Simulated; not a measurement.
# Pt: which phonons feel the volume

Pt (space group Fm3̄m, No. 225), a = 3.918 Å. Phonons computed with PBEsol from force constants that density-functional perturbation theory gave on 4 × 4 × 4 wavevectors.

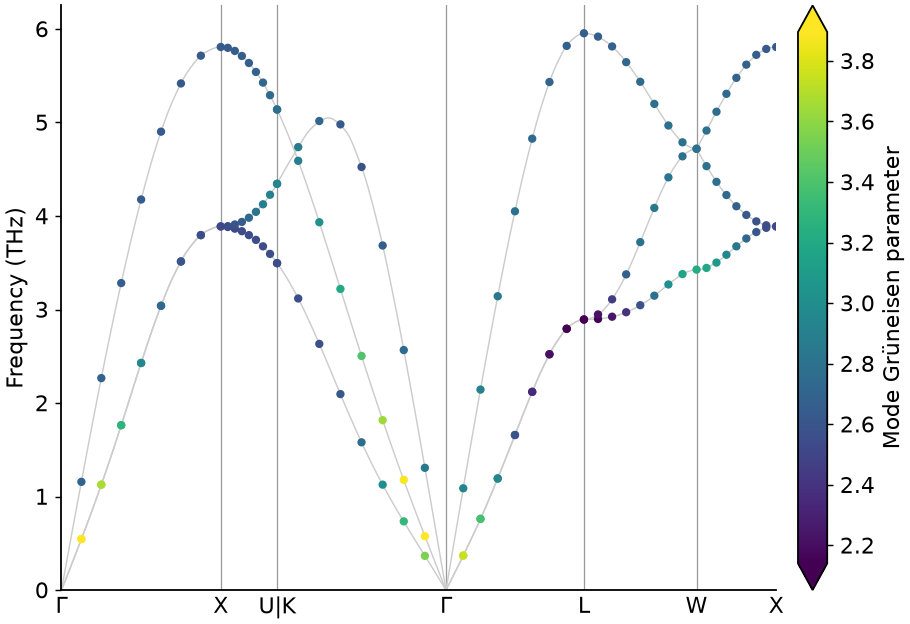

The Grüneisen parameter of a mode, −d ln ω / d ln V, tells how its frequency responds to a change of volume; here it comes from phonons at 98.5 and 101.5 % of the volume. Apart from Γ itself it runs on this path from 2.12 (at L, 2.89 THz) to 4.05 (between Γ and K, about 12 % of the way from Γ, 0.58 THz). All the modes shown soften when the crystal expands.

Cost of the run (DFPT phonons, PBEsol, Pt, 1 atom, k-mesh 20×20×20, cutoff 420 eV, q-mesh 4×4×4): 78 s of wall time on 8 threads of Arm Neoverse V2, shared host.
